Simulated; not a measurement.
# Geometry relaxation of Ti6HO12F (part 3 of 3)

Ti6HO12F (slab, 20 atoms in the cell); DFT r2SCAN-D3(BJ), scalar-relativistic, plane waves, PAW, PAW set soft_1, no spin polarisation; cutoff 500 eV, 2×2×1 k-mesh, Gaussian smearing of 0.05 eV. The structure derives from an entry of the Crystallography Open Database. The input holds or restrains some coordinates. It belongs to a series of runs on one base structure; here: end point A relaxed.

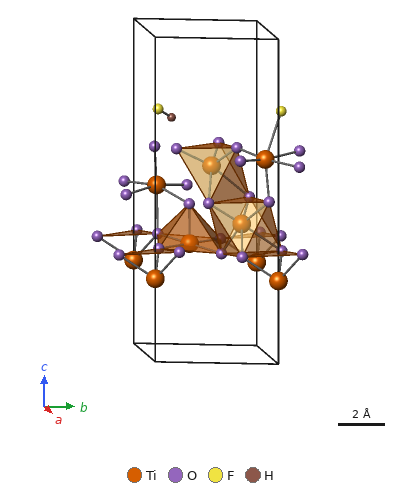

*The geometry at step 13 of the log (polyhedral view of the cell of the calculation, with the vacuum cut short, seen slightly off an axis; polyhedra are completed across the faces of the cell).*

Trajectory as extended XYZ, continued:
```
20
Lattice="5.4621 0.0000 0.0000 1.6013 5.2221 0.0000 0.0000 0.0000 18.7065" Properties=species:S:1:pos:R:3:forces:R:3 step=9 energy=-22694.82047
Ti    0.0000    0.0000    1.0000   -0.9077  -0.6806   9.3098
Ti    2.7310    2.0191    2.0932    2.0229   1.5041   3.9453
O     1.1774    0.8705    2.3336   -1.9487  -1.4319  -4.7110
O     1.5536    3.6117    2.0932    0.2591   1.8645  -3.7253
O     4.2847    3.1678    1.8529   -1.2939  -0.9539  -0.7732
O     3.9085    0.4266    2.0932    1.8499  -0.2858  -3.7341
Ti    5.2633    3.8963    3.3100    0.0334   0.0126   0.0011
Ti    1.1363    0.8448    4.5034   -0.0310  -0.0079  -0.0119
O     6.6221    4.9070    4.4767   -0.0166  -0.0041  -0.0126
O     5.4333    2.4111    4.3138    0.0006  -0.0118  -0.0157
O     2.7184    2.0098    3.8574    0.0125   0.0139   0.0295
O     3.8910    4.4926    4.3098   -0.0166  -0.0057  -0.0075
Ti    3.8429    2.8460    5.7789    0.0097   0.0064  -0.0236
Ti    6.5114    4.8105    6.3597    0.0151  -0.2116   0.0080
O     5.0637    3.7545    6.7447    0.0398   0.0339  -0.0596
O     3.9573    1.2276    6.5619   -0.0230  -0.0148   0.0509
O     1.0398    0.7753    6.2213    0.0345   0.0417   0.0316
O     2.3338    3.4441    6.5385   -0.0736   0.0406  -0.0086
F     4.8582   -0.0218    8.7390   -0.4237   0.3174  -0.1724
H     4.1345    0.5732    8.6059    0.4570  -0.2275  -0.1202
20
Lattice="5.4621 0.0000 0.0000 1.6013 5.2221 0.0000 0.0000 0.0000 18.7065" Properties=species:S:1:pos:R:3:forces:R:3 step=10 energy=-22694.87289
Ti    0.0000    0.0000    1.0000   -0.9031  -0.6727   9.3012
Ti    2.7310    2.0191    2.0932    2.0212   1.4963   3.9428
O     1.1774    0.8705    2.3336   -1.9536  -1.4395  -4.7407
O     1.5536    3.6117    2.0932    0.2688   1.8600  -3.7413
O     4.2847    3.1678    1.8529   -1.3066  -0.9675  -0.8174
O     3.9085    0.4266    2.0932    1.8524  -0.2842  -3.7442
Ti    5.2655    3.8951    3.3065    0.0012   0.0098   0.0338
Ti    1.1305    0.8370    4.5009    0.0074   0.0099   0.0176
O     6.6211    4.9012    4.4706   -0.0120   0.0022  -0.0221
O     5.4310    2.4050    4.3063   -0.0011  -0.0185  -0.0102
O     2.7173    2.0085    3.8570    0.0148  -0.0003   0.0367
O     3.8881    4.4874    4.3030   -0.0048   0.0076  -0.0049
Ti    3.8404    2.8319    5.7641   -0.0209  -0.0526  -0.0325
Ti    6.5144    4.7907    6.3564    0.0232  -0.2125  -0.0030
O     5.0617    3.7403    6.7234   -0.0111  -0.0103  -0.0344
O     3.9495    1.2121    6.5560   -0.0410   0.1280   0.0277
O     1.0372    0.7691    6.2200    0.0152   0.0225  -0.0283
O     2.3270    3.4279    6.5222   -0.0134   0.0099   0.0048
F     4.8466   -0.0035    8.6407   -0.3061   0.3386  -0.0517
H     4.2005    0.6677    8.4489    0.3690  -0.2264  -0.1311
20
Lattice="5.4621 0.0000 0.0000 1.6013 5.2221 0.0000 0.0000 0.0000 18.7065" Properties=species:S:1:pos:R:3:forces:R:3 step=11 energy=-22694.91828
Ti    0.0000    0.0000    1.0000   -0.9048  -0.6706   9.3001
Ti    2.7310    2.0191    2.0932    2.0385   1.4973   3.9586
O     1.1774    0.8705    2.3336   -1.9423  -1.4354  -4.7672
O     1.5536    3.6117    2.0932    0.2800   1.8428  -3.7480
O     4.2847    3.1678    1.8529   -1.3325  -0.9862  -0.8431
O     3.9085    0.4266    2.0932    1.8475  -0.2828  -3.7513
Ti    5.2659    3.8937    3.3077   -0.0078  -0.0086   0.0126
Ti    1.1282    0.8313    4.4994    0.0036   0.0204   0.0074
O     6.6198    4.8936    4.4642   -0.0260  -0.0112   0.0374
O     5.4267    2.3963    4.2996    0.0065   0.0113  -0.0263
O     2.7189    2.0052    3.8596   -0.0049   0.0011   0.0096
O     3.8844    4.4830    4.2989    0.0142   0.0090  -0.0244
Ti    3.8329    2.8165    5.7482    0.0090  -0.0440  -0.1076
Ti    6.5155    4.7647    6.3518    0.0183  -0.1675   0.0478
O     5.0547    3.7232    6.7038    0.0934   0.0882   0.0095
O     3.9446    1.2095    6.5523    0.0369  -0.0614   0.0801
O     1.0347    0.7613    6.2153   -0.0295  -0.0092   0.0000
O     2.3224    3.4100    6.5125   -0.1340   0.0850   0.0291
F     4.8326    0.0472    8.6054   -0.2749   0.4145  -0.1892
H     4.2740    0.7660    8.2968    0.3089  -0.2936  -0.0305
20
Lattice="5.4621 0.0000 0.0000 1.6013 5.2221 0.0000 0.0000 0.0000 18.7065" Properties=species:S:1:pos:R:3:forces:R:3 step=12 energy=-22694.92475
Ti    0.0000    0.0000    1.0000   -0.9022  -0.6686   9.2996
Ti    2.7310    2.0191    2.0932    2.0449   1.4989   3.9668
O     1.1774    0.8705    2.3336   -1.9361  -1.4326  -4.7821
O     1.5536    3.6117    2.0932    0.2895   1.8308  -3.7509
O     4.2847    3.1678    1.8529   -1.3642  -1.0101  -0.8675
O     3.9085    0.4266    2.0932    1.8417  -0.2759  -3.7481
Ti    5.2656    3.8926    3.3086    0.0403   0.0526  -0.0194
Ti    1.1245    0.8276    4.5005   -0.0553  -0.0443   0.0653
O     6.6160    4.8849    4.4678    0.0030   0.0163  -0.0648
O     5.4236    2.3916    4.2930   -0.0296  -0.0279   0.0443
O     2.7178    2.0033    3.8620    0.0092   0.0118   0.0278
O     3.8827    4.4814    4.2941   -0.0190  -0.0120   0.0245
Ti    3.8296    2.8029    5.7363    0.0159  -0.0186   0.1582
Ti    6.5204    4.7398    6.3559    0.0731  -0.0632  -0.0174
O     5.0579    3.7189    6.6945   -0.2576  -0.1465  -0.0652
O     3.9516    1.2003    6.5572   -0.1451   0.3749  -0.2788
O     1.0293    0.7531    6.2150    0.0779   0.0543  -0.0815
O     2.3102    3.4003    6.5121    0.2433  -0.1668  -0.0538
F     4.8292    0.1519    8.5286    0.8682  -1.1476   0.7768
H     4.3365    0.8304    8.1235   -0.7972   1.1741  -0.6273
20
Lattice="5.4621 0.0000 0.0000 1.6013 5.2221 0.0000 0.0000 0.0000 18.7065" Properties=species:S:1:pos:R:3:forces:R:3 step=13 energy=-22694.96540
Ti    0.0000    0.0000    1.0000   -0.8881  -0.6655   9.2879
Ti    2.7310    2.0191    2.0932    2.0595   1.5223   3.9359
O     1.1774    0.8705    2.3336   -1.9341  -1.4269  -4.8367
O     1.5536    3.6117    2.0932    0.3008   1.8347  -3.7765
O     4.2847    3.1678    1.8529   -1.3910  -1.0274  -0.9203
O     3.9085    0.4266    2.0932    1.8421  -0.2545  -3.7663
Ti    5.2679    3.8969    3.3041    0.0349   0.0511  -0.0342
Ti    1.1214    0.8284    4.4949   -0.0304  -0.0189  -0.0149
O     6.6160    4.8844    4.4598    0.0143   0.0307  -0.0507
O     5.4215    2.3930    4.2841   -0.0095  -0.0426   0.0309
O     2.7175    2.0062    3.8615    0.0139   0.0099  -0.0053
O     3.8825    4.4857    4.2841   -0.0197  -0.0110   0.0076
Ti    3.8303    2.8043    5.7110    0.0286   0.0942   0.0430
Ti    6.5290    4.7285    6.3480    0.0370  -0.0616   0.2002
O     5.0536    3.7199    6.6715   -0.1167  -0.0302   0.0100
O     3.9518    1.2157    6.5319   -0.1141   0.1022  -0.1215
O     1.0316    0.7545    6.2039    0.0757   0.0408  -0.0192
O     2.3126    3.3934    6.4939    0.0735  -0.0793  -0.0083
F     4.8776    0.2267    8.4676    0.0110  -0.0774   0.0946
H     4.3663    0.9182    7.9957    0.0136   0.0095  -0.0520
20
Lattice="5.4621 0.0000 0.0000 1.6013 5.2221 0.0000 0.0000 0.0000 18.7065" Properties=species:S:1:pos:R:3:forces:R:3 step=14 energy=-22694.96943
Ti    0.0000    0.0000    1.0000   -0.8800  -0.6636   9.3039
Ti    2.7310    2.0191    2.0932    2.0655   1.5346   3.9985
O     1.1774    0.8705    2.3336   -1.9458  -1.4346  -4.8189
O     1.5536    3.6117    2.0932    0.2842   1.8545  -3.7646
O     4.2847    3.1678    1.8529   -1.3616  -1.0061  -0.8768
O     3.9085    0.4266    2.0932    1.8520  -0.2725  -3.7486
Ti    5.2695    3.8996    3.3074    0.0184  -0.0198   0.0367
Ti    1.1203    0.8276    4.5009   -0.0735  -0.0075   0.0249
O     6.6170    4.8850    4.4708   -0.0184  -0.0237   0.0408
O     5.4205    2.3927    4.2909    0.0006   0.0472  -0.0247
O     2.7186    2.0087    3.8622   -0.0181  -0.0109  -0.0553
O     3.8814    4.4866    4.2876    0.0311  -0.0387  -0.0101
Ti    3.8305    2.8111    5.7181    0.0706  -0.0035  -0.0863
Ti    6.5311    4.7215    6.3714    0.0445  -0.0197  -0.0196
O     5.0448    3.7195    6.6882    0.0960   0.0845   0.0140
O     3.9436    1.2194    6.5308    0.0598  -0.0753  -0.0043
O     1.0411    0.7564    6.2116   -0.0544  -0.0275  -0.0012
O     2.3154    3.3857    6.5073   -0.1427   0.0729   0.0242
F     4.8652    0.2183    8.4768   -0.0053   0.0346  -0.0318
H     4.3775    0.9218    7.9873   -0.0231  -0.0250  -0.0001
20
Lattice="5.4621 0.0000 0.0000 1.6013 5.2221 0.0000 0.0000 0.0000 18.7065" Properties=species:S:1:pos:R:3:forces:R:3 step=15 energy=-22694.97157
Ti    0.0000    0.0000    1.0000   -0.8806  -0.6631   9.3018
Ti    2.7310    2.0191    2.0932    2.0620   1.5318   3.9715
O     1.1774    0.8705    2.3336   -1.9610  -1.4452  -4.8316
O     1.5536    3.6117    2.0932    0.2848   1.8598  -3.7698
O     4.2847    3.1678    1.8529   -1.3623  -1.0085  -0.8855
O     3.9085    0.4266    2.0932    1.8578  -0.2733  -3.7515
Ti    5.2704    3.8997    3.3067    0.0130   0.0062  -0.0099
Ti    1.1160    0.8258    4.4994   -0.0313  -0.0031   0.0013
O     6.6151    4.8826    4.4709    0.0071   0.0005  -0.0108
O     5.4202    2.3937    4.2886   -0.0016  -0.0003   0.0036
O     2.7160    2.0075    3.8604    0.0007  -0.0003  -0.0252
O     3.8812    4.4852    4.2851    0.0015  -0.0198   0.0087
Ti    3.8330    2.8135    5.7129    0.0290   0.0063  -0.0144
Ti    6.5329    4.7207    6.3699    0.0491  -0.0215   0.0232
O     5.0466    3.7237    6.6858   -0.0026   0.0110   0.0052
O     3.9458    1.2188    6.5215    0.0179  -0.0038   0.0003
O     1.0381    0.7550    6.2095   -0.0114  -0.0034   0.0009
O     2.3131    3.3855    6.5036   -0.0426   0.0109   0.0025
F     4.8643    0.2250    8.4687   -0.0255   0.0317  -0.0283
H     4.3688    0.9213    7.9734   -0.0042  -0.0156   0.0085
20
Lattice="5.4621 0.0000 0.0000 1.6013 5.2221 0.0000 0.0000 0.0000 18.7065" Properties=species:S:1:pos:R:3:forces:R:3 step=16 energy=-22694.97259
Ti    0.0000    0.0000    1.0000   -0.8789  -0.6617   9.3016
Ti    2.7310    2.0191    2.0932    2.0606   1.5304   3.9544
O     1.1774    0.8705    2.3336   -1.9744  -1.4555  -4.8398
O     1.5536    3.6117    2.0932    0.2834   1.8668  -3.7743
O     4.2847    3.1678    1.8529   -1.3559  -1.0055  -0.8885
O     3.9085    0.4266    2.0932    1.8652  -0.2784  -3.7523
Ti    5.2718    3.9002    3.3061   -0.0005   0.0080  -0.0200
Ti    1.1126    0.8240    4.4989   -0.0033   0.0025  -0.0119
O     6.6151    4.8801    4.4714    0.0116   0.0119  -0.0175
O     5.4199    2.3939    4.2876    0.0010  -0.0141   0.0099
O     2.7150    2.0068    3.8586    0.0045   0.0020  -0.0058
O     3.8810    4.4834    4.2841   -0.0056  -0.0013   0.0100
Ti    3.8352    2.8166    5.7091    0.0105   0.0100   0.0082
Ti    6.5357    4.7179    6.3726    0.0421  -0.0086   0.0350
O     5.0452    3.7276    6.6861   -0.0280  -0.0160  -0.0012
O     3.9470    1.2203    6.5133   -0.0073   0.0180  -0.0108
O     1.0374    0.7541    6.2088   -0.0014  -0.0026   0.0079
O     2.3107    3.3822    6.5015   -0.0100  -0.0027  -0.0019
F     4.8528    0.2390    8.4599   -0.0076  -0.0054   0.0004
H     4.3546    0.9286    7.9528   -0.0062   0.0023  -0.0035
20
Lattice="5.4621 0.0000 0.0000 1.6013 5.2221 0.0000 0.0000 0.0000 18.7065" Properties=species:S:1:pos:R:3:forces:R:3 step=17 energy=-22694.97305
Ti    0.0000    0.0000    1.0000   -0.8756  -0.6608   9.3027
Ti    2.7310    2.0191    2.0932    2.0579   1.5303   3.9439
O     1.1774    0.8705    2.3336   -1.9835  -1.4626  -4.8402
O     1.5536    3.6117    2.0932    0.2802   1.8738  -3.7762
O     4.2847    3.1678    1.8529   -1.3472  -0.9991  -0.8850
O     3.9085    0.4266    2.0932    1.8701  -0.2829  -3.7514
Ti    5.2726    3.9011    3.3056   -0.0068   0.0028  -0.0102
Ti    1.1102    0.8234    4.4995    0.0033   0.0017  -0.0080
O     6.6157    4.8795    4.4724    0.0083   0.0069  -0.0127
O     5.4199    2.3945    4.2880    0.0028  -0.0074   0.0028
O     2.7146    2.0069    3.8573    0.0030   0.0028   0.0056
O     3.8811    4.4832    4.2844   -0.0030   0.0037   0.0022
Ti    3.8362    2.8197    5.7066    0.0066   0.0039   0.0135
Ti    6.5381    4.7150    6.3771    0.0281   0.0067   0.0110
O     5.0431    3.7295    6.6875   -0.0256  -0.0209  -0.0055
O     3.9457    1.2214    6.5055   -0.0112   0.0161  -0.0002
O     1.0369    0.7532    6.2099   -0.0040  -0.0051   0.0104
O     2.3079    3.3789    6.5009    0.0021  -0.0055  -0.0017
F     4.8380    0.2457    8.4537   -0.0008  -0.0112   0.0048
H     4.3395    0.9317    7.9363   -0.0046   0.0069  -0.0060
```

This output came from the following input.

Input file:
```yaml
crystal:
  lattice:
    - [5.462098, 0.0, 0.0]
    - [1.601256, 5.222116, 0.0]
    - [0.0, 0.0, 18.70654]
  atoms:
    - { symbol: Ti, position: [0.0, 0.0, 0.0534572] }
    - { symbol: Ti, position: [0.3866505, 0.3866505, 0.1118989] }
    - { symbol: O, position: [0.1666917, 0.1666917, 0.1247467] }
    - { symbol: O, position: [0.0816905, 0.6916105, 0.1118989] }
    - { symbol: O, position: [0.6066092, 0.6066092, 0.099051] }
    - { symbol: O, position: [0.6916105, 0.0816905, 0.1118989] }
    - { symbol: Ti, position: [0.773301, 0.773301, 0.1703405] }
    - { symbol: Ti, position: [0.1599514, 0.1599514, 0.2287821] }
    - { symbol: O, position: [0.9399927, 0.9399927, 0.2416299] }
    - { symbol: O, position: [0.8549914, 0.4649114, 0.2287821] }
    - { symbol: O, position: [0.3799102, 0.3799102, 0.2159343] }
    - { symbol: O, position: [0.4649114, 0.8549914, 0.2287821] }
    - { symbol: Ti, position: [0.5466019, 0.5466019, 0.2872237] }
    - { symbol: Ti, position: [0.9332524, 0.9332524, 0.3456653] }
    - { symbol: O, position: [0.7132936, 0.7132936, 0.3585131] }
    - { symbol: O, position: [0.6282924, 0.2382124, 0.3456653] }
    - { symbol: O, position: [0.1532111, 0.1532111, 0.3328175] }
    - { symbol: O, position: [0.2382124, 0.6282924, 0.3456653] }
    - { symbol: F, position: [0.9106442, 0.0895052, 0.5071242] }
    - { symbol: H, position: [0.7534936, 0.0950407, 0.5285071] }
basis:
  ecutwfc: 500.0
kpoints:
  mp_grid: { grid: [2, 2, 1] }
hamiltonian:
  xc: r2scan
  dispersion: d3bj
  pseudopotentials: { kind: paw, paw: { folder: soft_1 } }
scf:
  occupations: { method: gaussian, width: 0.05 }
  lower_state_search: "off"
relax:
  f_tol: 0.03
  max_steps: 60
  adjacent_minimum: "off"
  constraints: [{ sites: [0, 1, 2, 3, 4, 5] }]
```

Command:
```bash
dft run input.yaml --threads 4 --pin off --max-ram 10240MiB --backend cpu --events-out ev --progress --plain --runs-dir out
```

Summary:

- outcome: converged under the restraints of the input
- electrons treated: 152
- free energy: −22694.9731 eV
- Fermi energy: 0.013 eV
- final volume: 533.58 Å³
- largest force (length of the vector) at the end, held atoms and coordinates included: 9.367 eV/Å
- hardware: 4 threads of Arm Neoverse V1, 24 GiB of memory available, shared host
- wall time: 5.6 min (CPU time 22 min)
- peak memory: 2.1 GiB

Notes on the run: the dispersion correction has no parameters fitted for this combination and takes those fitted for r2SCAN with other terms. The k-point mesh may be coarse for a cell of this size, so the results may not be converged.
